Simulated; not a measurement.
## Run report: C₂H₅AlS, single-point calculation

System: C₂H₅AlS, multiplicity 5, SMILES C=[C]([AlH2])S.
Method: UKS PBE0-d3bjatm/STO-3G.

Some settings of this run were made unusual or wrong on purpose. The geometry comes from this level: PBE0-D4/def2-TZVP. Figures and captions count atoms from 1; the log counts them from 0 in places.

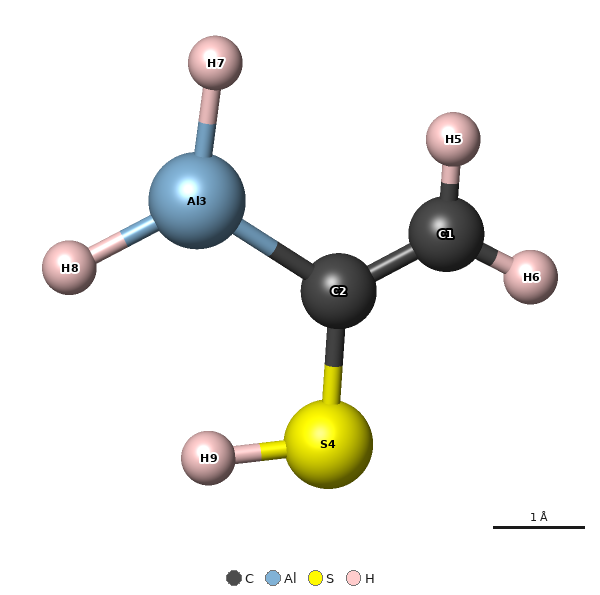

The structure as given in the input (ball-and-stick view, seen at a tilt; atoms are numbered from 1 in the order of the input). Sticks mark near contacts. Bond lengths as drawn: Al–C 1.94 Å, Al–H 1.58 to 1.59 Å, C–C 1.34 Å, C–H 1.09 Å, C–S 1.76 Å and H–S 1.34 Å.

### Input
```yaml
crystal:
  periodic: [false, false, false]
  atoms:
    - {symbol: C, position_ang: [-0.051968, 1.292425, -0.845419]}
    - {symbol: C, position_ang: [-0.306524, 0.328564, 0.050707]}
    - {symbol: Al, position_ang: [0.856025, -1.226152, 0.087578]}
    - {symbol: S, position_ang: [-1.664976, 0.490081, 1.152987]}
    - {symbol: H, position_ang: [0.786454, 1.196973, -1.528514]}
    - {symbol: H, position_ang: [-0.647630, 2.198371, -0.942270]}
    - {symbol: H, position_ang: [2.057318, -1.282522, -0.943087]}
    - {symbol: H, position_ang: [0.558980, -2.374388, 1.142275]}
    - {symbol: H, position_ang: [-1.499280, -0.669552, 1.808543]}
basis:
  gaussian: {orbitals: STO-3G}
magnetization: {spin_polarized: true, initial_magnetization: 4}
hamiltonian: {xc: {name: PBE0}, dispersion: d3bjatm}
output: {forces: true}
```

Run as:
```bash
dft run in.yaml --threads 2 --pin off --events-out ev --progress --plain --max-ram 4352MiB
```

### What the program printed
```
Functional definition: PBE0
  name "PBE0"
  cite "Adamo & Barone, J. Chem. Phys. 110, 6158 (1999) doi:10.1063/1.478522"
  cite "Perdew, Burke & Ernzerhof, Phys. Rev. Lett. 77, 3865 (1996) doi:10.1103/PhysRevLett.77.3865"
  parent pbe
  parameter a = 0.25
  parameter kappa = 0.804
  parameter beta = 0.06672455060314922
  exchange = (1 - a)*pbe_x(kappa = kappa, mu = beta*pi^2/3) + a*exact_x
  correlation = pbe_c(beta = beta)
395 factors; integrals over basis functions are off by at most 3.4e-5 eV
mean field evaluation 1: about -19335.8739 eV, gradient 1.8e1 eV
mean field evaluation 2: about -19330.4025 eV, gradient 2.9e1 eV
mean field evaluation 4: about -19339.1621 eV, gradient 1.9e0 eV
mean field evaluation 8: about -19339.2257 eV, gradient 2.7e-1 eV
mean field evaluation 16: about -19339.9906 eV, gradient 7.6e-2 eV
mean field evaluation 32: about -19339.1519 eV, gradient 5.7e0 eV
mean field -19339.98330885 eV, -710.7312774889 hartree, gradient 2.9e-5 eV, S^2 6.005720; 5 other end points of the search recorded, 0 dependent functions left out
the calculation of the forces begins
reference -19339.98332523 eV, -710.7312780907 hartree; 25, 21 occupied and 8, 12 virtual orbitals, 395 factors
Total energy: -19340.16793985 eV, -710.7380625529 hartree
Atom 0 at    -0.051968     1.292425    -0.845419 Å, force     2.513761     7.522915    -7.463435 eV/Å
Atom 1 at    -0.306524     0.328564     0.050707 Å, force    -4.249290    -5.597861     7.674967 eV/Å
Atom 2 at     0.856025    -1.226152     0.087578 Å, force     2.701452    -3.889651     0.290687 eV/Å
Atom 3 at    -1.664976     0.490081     1.152987 Å, force     0.462714     0.215444    -0.560119 eV/Å
Atom 4 at     0.786454     1.196973    -1.528514 Å, force     0.127371     0.170928    -0.230113 eV/Å
Atom 5 at    -0.647630     2.198371    -0.942270 Å, force    -0.168975     0.114358     0.068147 eV/Å
Atom 6 at     2.057318    -1.282522    -0.943087 Å, force    -1.165558     0.666188     0.575700 eV/Å
Atom 7 at     0.558980    -2.374388     1.142275 Å, force    -0.308510     1.382522    -0.685677 eV/Å
Atom 8 at    -1.499280    -0.669552     1.808543 Å, force     0.087036    -0.584844     0.329844 eV/Å
Dipole moment:    -0.534057     0.375037     0.217299 e Å
```

### Outcome

| quantity | value |
| --- | --- |
| outcome | converged |
| total energy | −19340.1679 eV |
| mean-field energy | −19339.9833 eV |
| dispersion energy | −0.1846 eV |
| ⟨S²⟩ | 6.006 |
| SCF solution under orbital rotations | stable |
| largest force (length of the vector) | 10.891 eV/Å |
| dipole moment | 3.30 D |
| hardware | 2 threads of Arm Neoverse V2, 23 GiB of memory available, shared host |
| wall time | 1.9 s (CPU time 3.7 s) |
| peak memory | 0.43 GiB |

### Diagnosis

The input was spoiled on purpose: spin. The program still converged; that alone doesn't make its numbers results for the intended system.
